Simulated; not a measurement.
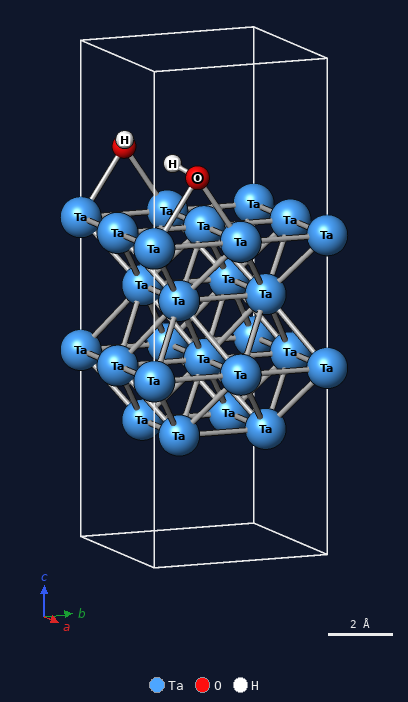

Fig. 1: The structure as given in the input (ball-and-stick view of the cell of the calculation, with the vacuum cut short, seen slightly off an axis). An atom can appear more than once, as a periodic image.

## Ta₁₆H₂O: geometry relaxation (part 1 of 3)

System: Ta₁₆H₂O (slab, 19 atoms in the cell).
Method: DFT PBE+D3(BJ), scalar-relativistic, plane waves, PAW, no spin polarisation.

The structure derives from an entry of the Crystallography Open Database. The input holds or restrains some coordinates. Forces given for the steps count only the free coordinates. It belongs to a series of runs on one base structure; here: H2O put at a bridge Ta-Ta site.

### Input
```yaml
crystal:
  lattice:
    - [5.9136804077, 0.0, 0.0]
    - [0.0, 5.9136804077, 0.0]
    - [0.0, 0.0, 25.652405277]
  atoms:
    - { symbol: Ta, position: [0.25, 0.25, 0.3313529437] }
    - { symbol: Ta, position: [0.25, 0.75, 0.3313529437] }
    - { symbol: Ta, position: [0.75, 0.25, 0.3313529437] }
    - { symbol: Ta, position: [0.75, 0.75, 0.3313529437] }
    - { symbol: Ta, position: [0.5, 0.5, 0.4128580398] }
    - { symbol: Ta, position: [0.5, 0.0, 0.4128580398] }
    - { symbol: Ta, position: [0.0, 0.5, 0.4128580398] }
    - { symbol: Ta, position: [0.0, 0.0, 0.4128580398] }
    - { symbol: Ta, position: [0.75, 0.75, 0.4993627629] }
    - { symbol: Ta, position: [0.75, 0.25, 0.4993627629] }
    - { symbol: Ta, position: [0.25, 0.75, 0.4993627629] }
    - { symbol: Ta, position: [0.25, 0.25, 0.4993627629] }
    - { symbol: Ta, position: [0.0, 0.0, 0.5785408992] }
    - { symbol: Ta, position: [0.0, 0.5, 0.5785408992] }
    - { symbol: Ta, position: [0.5, 0.0, 0.5785408992] }
    - { symbol: Ta, position: [0.5, 0.5, 0.5785408992] }
    - { symbol: O, position: [0.0, 0.25, 0.6627435296] }
    - { symbol: H, position: [-0.1149765378, 0.1546739423, 0.6775569553] }
    - { symbol: H, position: [0.1388677385, 0.1950235257, 0.6775569553] }
basis:
  ecutwfc: 420
kpoints:
  mp_grid: { grid: [5, 5, 1] }
hamiltonian:
  xc: pbe
  dispersion: d3bj
scf:
  occupations: { method: gaussian, width: 0.1 }
output:
  forces: true
  eigenvalues: true
  write_density: true
  write_potential: true
  elf: true
  volumetric_format: npy
relax:
  adjacent_minimum: "off"
  f_tol: 0.03
  max_steps: 70
  constraints: [{ sites: [0, 1, 2, 3, 4, 5, 6, 7] }]
efield:
  axis: 3
  dipole_correction: true
  ramp_width: 0.04
```

Run as:
```bash
dft run input.yaml --threads 4 --pin off --max-ram 10240MiB --backend cpu --events-out ev --progress --plain --runs-dir out
```

### The program's output
```
Engine: dft, x86_64-unknown-linux-gnu
Pseudopotentials: kind: paw
Pseudopotential: Ta, paw, valence charge 13, recommended cutoff 420 eV (normal), Ta.paw
Pseudopotential: O, paw, valence charge 6, recommended cutoff 420 eV (normal), O.paw
Pseudopotential: H, paw, valence charge 1, recommended cutoff 420 eV (normal), H.paw
Functional definition: PBE
  parameter kappa = 0.804
  parameter beta = 0.06672455060314922
  exchange = pbe_x(kappa = kappa, mu = beta*pi^2/3)
  correlation = pbe_c(beta = beta)
Crystal: 19 atoms, lattice volume = 897.106 Å³
Basis set: ecut = 420 eV, 17393 PW (Γ), exchange–correlation on 80×80×360 points (8 copies of the dense FFT grid, shifted against one another)
Bands: 130, of which v1, the nominal top of the filled ones, is band 108 counted from 1 (107 counted from 0)
Symmetry: 1 space group operations
Space group: P1 (ITA 1), of the structure as read, at distance tolerance 9.6e-5 Å
k-points: 13 of 25 (time reversal used)
Non-local potential: Ta, projectors of the file, l = 0: 3, l = 1: 2, l = 2: 2, l = 3: 1
Non-local potential: O, projectors of the file, l = 0: 2, l = 1: 2, l = 2: 1
Non-local potential: H, projectors of the file, l = 0: 2, l = 1: 1
PAW form: soft (Blöchl's): semilocal exchange-correlation on the pseudo side does not see the compensation charge
PAW one-centre angular grid: Ta, 590 points (default); XC on 64 Gauss nodes
PAW one-centre angular grid: O, 110 points (default); XC on 64 Gauss nodes
PAW one-centre angular grid: H, 110 points (default); XC on 64 Gauss nodes
Initial density: superposition of atomic densities (neutral atoms: chi_scale 0, normalization atom), corrected by the library's trained network
Initial wavefunctions: pseudopotential atomic-orbital guess
Functional: x = pbe(κ = 0.804, μ = 0.2195149727645171), c = pbe(β = 0.06672455060314922)
SCF iter   1: F=—  HF=-159509.253680 eV  |F-HF|=—  |Δ(HF+E_count)|=         —  Δρ=6.93e-3  dr2=5.25e0  ethr=1.77e-3  p=0.312 e·Å  D=6.30e-2 V/Å  ΔV_dip=-1.62 eV  dr2_dipole=1.10e0  V_vac-E_F(+/−)=2.57/4.18 eV  ⟨swp⟩=10.1  Hψ=7702  notcnv=0
efield: sawtooth ramp at fractional position 0.9845 (placed from the atoms, in the widest stretch of the axis that holds none; the zero of the levels goes with the place), width 0.0400; the density the first Hamiltonian is built on has a dipole p = 0.312 e·Å; the dipole correction subtracts the counter field D = 6.30e-2 V/Å, which shifts the + side's vacuum level by -1.62 eV against the − side's; the planar-averaged density in the ramp window peaks in size at 3.2e-5 e/Å³
preconditioner: auto → LDOS  [metal: Δε(μ)=0.005 eV  Ē_g=3.770 eV  σ=0.100 eV  W_gap=0.03  n_scr=140 (ndim 8)  ℏωp=11.5 eV  f_vac=0.563  D(μ)=18.61/eV (n_scr^D=102)  β→1.0]
SCF iter   2: F=—  HF=-159509.036529 eV  |F-HF|=—  |Δ(HF+E_count)|=   2.17e-1  Δρ=2.70e-3  dr2=4.16e-1  ethr=1.77e-3  p=0.231 e·Å  D=4.66e-2 V/Å  ΔV_dip=-1.19 eV  dr2_dipole=8.46e-4  V_vac-E_F(+/−)=3.40/4.59 eV  ⟨swp⟩=2.8  Hψ=2232  notcnv=0  defer=109
SCF iter   3: F=—  HF=-159509.022773 eV  |F-HF|=—  |Δ(HF+E_count)|=   1.38e-2  Δρ=1.05e-3  dr2=5.95e-2  ethr=1.92e-4  p=0.254 e·Å  D=5.11e-2 V/Å  ΔV_dip=-1.31 eV  dr2_dipole=3.39e-7  V_vac-E_F(+/−)=3.16/4.47 eV  ⟨swp⟩=2.2  Hψ=2696  notcnv=0  defer=111
SCF iter   4: F=—  HF=-159509.015715 eV  |F-HF|=—  |Δ(HF+E_count)|=   7.06e-3  Δρ=2.75e-4  dr2=7.47e-4  ethr=2.75e-5  p=0.255 e·Å  D=5.14e-2 V/Å  ΔV_dip=-1.32 eV  dr2_dipole=4.55e-5  V_vac-E_F(+/−)=3.20/4.52 eV  ⟨swp⟩=2.5  Hψ=2645  notcnv=0  defer=99
SCF iter   5: F=—  HF=-159509.015496 eV  |F-HF|=—  |Δ(HF+E_count)|=   2.18e-4  Δρ=1.03e-4  dr2=1.54e-4  ethr=3.46e-7  p=0.254 e·Å  D=5.13e-2 V/Å  ΔV_dip=-1.32 eV  dr2_dipole=7.47e-7  V_vac-E_F(+/−)=3.20/4.52 eV  ⟨swp⟩=2.8  Hψ=2960  notcnv=0  defer=96
SCF iter   6: F=-159509.015504 eV  HF=-159509.015513 eV  |F-HF|=9.08e-6  |Δ(HF+E_count)|=   1.70e-5  Δρ=3.32e-5  dr2=1.89e-5  ethr=1.04e-8  p=0.256 e·Å  D=5.16e-2 V/Å  ΔV_dip=-1.32 eV  dr2_dipole=9.88e-7  V_vac-E_F(+/−)=3.20/4.52 eV  ⟨swp⟩=26.5  Hψ=18834  notcnv=0
SCF 1 converged in 6 iterations: F = -159509.015504 eV  dr2 = 1.89e-5
  greatest PAW one-centre occupation: 0.999 electrons in one spin orbital (limit 2), on the Ta atom at site 15 (counted from 0), in its partial waves of l = 0
relax step   1: F+E_penalty+E_count = -159509.01550410 eV  Δ(F+E_penalty+E_count) = +0.000e0 eV  max|allowed force component| = 1.177e0 eV/Å  Δτ_max = 0.0000 Å  (6 SCF iters, dr2 threshold 2.25e-5 eV, accepted)
Initial density: handed on by an earlier stage of this run
Initial wavefunctions: those handed on with the density
iter 1 solved again at ethr=1.39e-3 eV; its pass at ethr=3.10e-3 eV (dr2=3.01e0 eV) is discarded
SCF iter   1: F=—  HF=-159509.259800 eV  |F-HF|=—  |Δ(HF+E_count)|=         —  Δρ=9.59e-3  dr2=3.09e0  ethr=1.39e-3  p=0.256 e·Å  D=5.16e-2 V/Å  ΔV_dip=-1.32 eV  dr2_dipole=4.50e-1  V_vac-E_F(+/−)=3.24/4.57 eV  ⟨swp⟩=1.1  Hψ=6225  notcnv=0  defer=81
efield: sawtooth ramp at fractional position 0.9845 (handed on by an earlier solve), width 0.0400; the density the first Hamiltonian is built on has a dipole p = 0.256 e·Å; the dipole correction subtracts the counter field D = 5.16e-2 V/Å, which shifts the + side's vacuum level by -1.32 eV against the − side's; the planar-averaged density in the ramp window peaks in size at 5.8e-6 e/Å³
preconditioner: auto → LDOS  [metal: Δε(μ)=0.041 eV  Ē_g=3.749 eV  σ=0.100 eV  W_gap=0.23  n_scr=140 (ndim 8)  ℏωp=11.5 eV  f_vac=0.562  D(μ)=18.85/eV (n_scr^D=110)  β→1.0]
SCF iter   2: F=—  HF=-159509.093904 eV  |F-HF|=—  |Δ(HF+E_count)|=   1.66e-1  Δρ=5.07e-3  dr2=3.99e-1  ethr=1.39e-3  p=0.292 e·Å  D=5.89e-2 V/Å  ΔV_dip=-1.51 eV  dr2_dipole=9.92e-5  V_vac-E_F(+/−)=3.03/4.54 eV  ⟨swp⟩=2.7  Hψ=2351  notcnv=0  defer=81
SCF iter   3: F=—  HF=-159509.038132 eV  |F-HF|=—  |Δ(HF+E_count)|=   5.58e-2  Δρ=2.03e-3  dr2=8.69e-2  ethr=1.85e-4  p=0.273 e·Å  D=5.51e-2 V/Å  ΔV_dip=-1.41 eV  dr2_dipole=7.38e-3  V_vac-E_F(+/−)=3.13/4.54 eV  ⟨swp⟩=2.4  Hψ=3307  notcnv=0  defer=118
SCF iter   4: F=—  HF=-159509.025574 eV  |F-HF|=—  |Δ(HF+E_count)|=   1.26e-2  Δρ=5.07e-4  dr2=8.13e-3  ethr=4.02e-5  p=0.269 e·Å  D=5.43e-2 V/Å  ΔV_dip=-1.39 eV  dr2_dipole=8.00e-4  V_vac-E_F(+/−)=3.15/4.54 eV  ⟨swp⟩=2.0  Hψ=2182  notcnv=0  defer=118
SCF iter   5: F=—  HF=-159509.024681 eV  |F-HF|=—  |Δ(HF+E_count)|=   8.93e-4  Δρ=1.74e-4  dr2=3.02e-4  ethr=3.76e-6  p=0.272 e·Å  D=5.48e-2 V/Å  ΔV_dip=-1.41 eV  dr2_dipole=1.35e-5  V_vac-E_F(+/−)=3.13/4.54 eV  ⟨swp⟩=2.0  Hψ=2224  notcnv=0  defer=118
SCF iter   6: F=-159509.024715 eV  HF=-159509.024712 eV  |F-HF|=2.83e-6  |Δ(HF+E_count)|=   3.18e-5  Δρ=5.81e-5  dr2=2.43e-5  ethr=4.01e-8  p=0.272 e·Å  D=5.48e-2 V/Å  ΔV_dip=-1.41 eV  dr2_dipole=4.51e-8  V_vac-E_F(+/−)=3.13/4.54 eV  ⟨swp⟩=24.8  Hψ=19606  notcnv=0
SCF 2 converged in 6 iterations: F = -159509.024715 eV  dr2 = 2.43e-5
relax step   2: F+E_penalty+E_count = -159509.02471519 eV  Δ(F+E_penalty+E_count) = -9.211e-3 eV  max|allowed force component| = 1.266e0 eV/Å  Δτ_max = 0.1950 Å  (6 SCF iters, dr2 threshold 8.66e-5 eV, accepted)
[... from here on the SCF iterations and repeated set-up lines of each step are left out, up to the last step ...]
SCF 3 converged in 5 iterations: F = -159509.188241 eV  dr2 = 6.08e-5
relax step   3: F+E_penalty+E_count = -159509.18824068 eV  Δ(F+E_penalty+E_count) = -1.635e-1 eV  max|allowed force component| = 9.063e-1 eV/Å  Δτ_max = 0.1932 Å  (5 SCF iters, dr2 threshold 1.00e-4 eV, accepted)
SCF 4 converged in 5 iterations: F = -159509.226938 eV  dr2 = 2.87e-5
relax step   4: F+E_penalty+E_count = -159509.22693842 eV  Δ(F+E_penalty+E_count) = -3.870e-2 eV  max|allowed force component| = 4.637e-1 eV/Å  Δτ_max = 0.1605 Å  (5 SCF iters, dr2 threshold 1.00e-4 eV, accepted)
SCF 5 converged in 5 iterations: F = -159509.243478 eV  dr2 = 1.72e-5
relax step   5: F+E_penalty+E_count = -159509.24347836 eV  Δ(F+E_penalty+E_count) = -1.654e-2 eV  max|allowed force component| = 3.994e-1 eV/Å  Δτ_max = 0.1533 Å  (5 SCF iters, dr2 threshold 5.63e-5 eV, accepted)
SCF 6 converged in 5 iterations: F = -159509.265841 eV  dr2 = 7.02e-6
relax step   6: F+E_penalty+E_count = -159509.26584133 eV  Δ(F+E_penalty+E_count) = -2.236e-2 eV  max|allowed force component| = 1.949e-1 eV/Å  Δτ_max = 0.0936 Å  (5 SCF iters, dr2 threshold 4.17e-5 eV, accepted)
SCF 7 converged in 5 iterations: F = -159509.277368 eV  dr2 = 5.98e-6
relax step   7: F+E_penalty+E_count = -159509.27736768 eV  Δ(F+E_penalty+E_count) = -1.153e-2 eV  max|allowed force component| = 2.309e-1 eV/Å  Δτ_max = 0.1058 Å  (5 SCF iters, dr2 threshold 9.05e-6 eV, accepted)
SCF 8 converged in 6 iterations: F = -159509.299220 eV  dr2 = 4.38e-6
relax step   8: F+E_penalty+E_count = -159509.29921956 eV  Δ(F+E_penalty+E_count) = -2.185e-2 eV  max|allowed force component| = 5.641e-1 eV/Å  Δτ_max = 0.0738 Å  (6 SCF iters, dr2 threshold 1.27e-5 eV, accepted)
SCF 9 converged in 5 iterations: F = -159509.285269 eV  dr2 = 7.88e-5
relax step   9: F+E_penalty+E_count = -159509.28526936 eV  Δ(F+E_penalty+E_count) = +1.395e-2 eV  max|allowed force component| = 7.817e-1 eV/Å  Δτ_max = 0.1790 Å  (5 SCF iters, dr2 threshold 1.00e-4 eV, rejected (line search))
SCF 10 converged in 8 iterations: F = -159509.323741 eV  dr2 = 3.64e-8
relax step  10: F+E_penalty+E_count = -159509.32374094 eV  Δ(F+E_penalty+E_count) = -2.452e-2 eV  max|allowed force component| = 1.493e-1 eV/Å  Δτ_max = 0.0895 Å  (8 SCF iters, accepted)
SCF 11 converged in 7 iterations: F = -159509.376403 eV  dr2 = 4.65e-7
relax step  11: F+E_penalty+E_count = -159509.37640323 eV  Δ(F+E_penalty+E_count) = -5.266e-2 eV  max|allowed force component| = 2.247e-1 eV/Å  Δτ_max = 0.0975 Å  (7 SCF iters, dr2 threshold 1.56e-6 eV, accepted)
SCF 12 converged in 7 iterations: F = -159509.459804 eV  dr2 = 1.82e-6
relax step  12: F+E_penalty+E_count = -159509.45980429 eV  Δ(F+E_penalty+E_count) = -8.340e-2 eV  max|allowed force component| = 4.304e-1 eV/Å  Δτ_max = 0.1434 Å  (7 SCF iters, dr2 threshold 3.54e-6 eV, accepted)
SCF 13 converged in 6 iterations: F = -159509.379149 eV  dr2 = 1.23e-5
relax step  13: F+E_penalty+E_count = -159509.37914916 eV  Δ(F+E_penalty+E_count) = +8.066e-2 eV  max|allowed force component| = 6.343e-1 eV/Å  Δτ_max = 0.1927 Å  (6 SCF iters, dr2 threshold 1.00e-4 eV, rejected (line search))
SCF 14 converged in 9 iterations: F = -159509.524156 eV  dr2 = 6.35e-9
relax step  14: F+E_penalty+E_count = -159509.52415641 eV  Δ(F+E_penalty+E_count) = -6.435e-2 eV  max|allowed force component| = 1.465e-1 eV/Å  Δτ_max = 0.0960 Å  (9 SCF iters, accepted)
SCF 15 converged in 7 iterations: F = -159509.542649 eV  dr2 = 2.60e-7
relax step  15: F+E_penalty+E_count = -159509.54264891 eV  Δ(F+E_penalty+E_count) = -1.849e-2 eV  max|allowed force component| = 1.072e-1 eV/Å  Δτ_max = 0.0954 Å  (7 SCF iters, dr2 threshold 2.49e-6 eV, accepted)
SCF 16 converged in 7 iterations: F = -159509.547160 eV  dr2 = 6.07e-8
relax step  16: F+E_penalty+E_count = -159509.54716017 eV  Δ(F+E_penalty+E_count) = -4.511e-3 eV  max|allowed force component| = 1.489e-1 eV/Å  Δτ_max = 0.0495 Å  (7 SCF iters, dr2 threshold 1.33e-6 eV, accepted)
SCF 17 converged in 5 iterations: F = -159509.550918 eV  dr2 = 3.30e-6
relax step  17: F+E_penalty+E_count = -159509.55091799 eV  Δ(F+E_penalty+E_count) = -3.758e-3 eV  max|allowed force component| = 6.727e-2 eV/Å  Δτ_max = 0.0600 Å  (5 SCF iters, dr2 threshold 1.19e-5 eV, accepted)
SCF 18 converged in 6 iterations: F = -159509.553841 eV  dr2 = 4.57e-7
relax step  18: F+E_penalty+E_count = -159509.55384062 eV  Δ(F+E_penalty+E_count) = -2.923e-3 eV  max|allowed force component| = 8.397e-2 eV/Å  Δτ_max = 0.0913 Å  (6 SCF iters, dr2 threshold 9.23e-7 eV, accepted)
SCF 19 converged in 6 iterations: F = -159509.555621 eV  dr2 = 8.14e-7
relax step  19: F+E_penalty+E_count = -159509.55562129 eV  Δ(F+E_penalty+E_count) = -1.781e-3 eV  max|allowed force component| = 1.568e-1 eV/Å  Δτ_max = 0.1499 Å  (6 SCF iters, dr2 threshold 1.44e-6 eV, accepted)
SCF 20 converged in 4 iterations: F = -159509.557046 eV  dr2 = 5.31e-6
relax step  20: F+E_penalty+E_count = -159509.55704558 eV  Δ(F+E_penalty+E_count) = -1.424e-3 eV  max|allowed force component| = 4.979e-2 eV/Å  Δτ_max = 0.0392 Å  (4 SCF iters, dr2 threshold 2.46e-5 eV, accepted)
SCF 21 converged in 6 iterations: F = -159509.557401 eV  dr2 = 2.25e-8
relax step  21: F+E_penalty+E_count = -159509.55740070 eV  Δ(F+E_penalty+E_count) = -3.551e-4 eV  max|allowed force component| = 1.855e-2 eV/Å  Δτ_max = 0.0208 Å  (6 SCF iters, accepted)
SCF 22 converged in 7 iterations: F = -159509.557572 eV  dr2 = 1.11e-8
relax step  22: F+E_penalty+E_count = -159509.55757249 eV  Δ(F+E_penalty+E_count) = -1.718e-4 eV  max|allowed force component| = 4.488e-2 eV/Å  Δτ_max = 0.0397 Å  (7 SCF iters, accepted)
```

Cost: the PBE+D3(BJ) relaxation behind this (19 atoms in its input) took 17 min (wall time) on 4 threads of Intel Xeon Platinum 8259CL (Skylake/Cascade Lake), with a peak memory of 3 GiB. The host was shared with other jobs. The program was a development build.
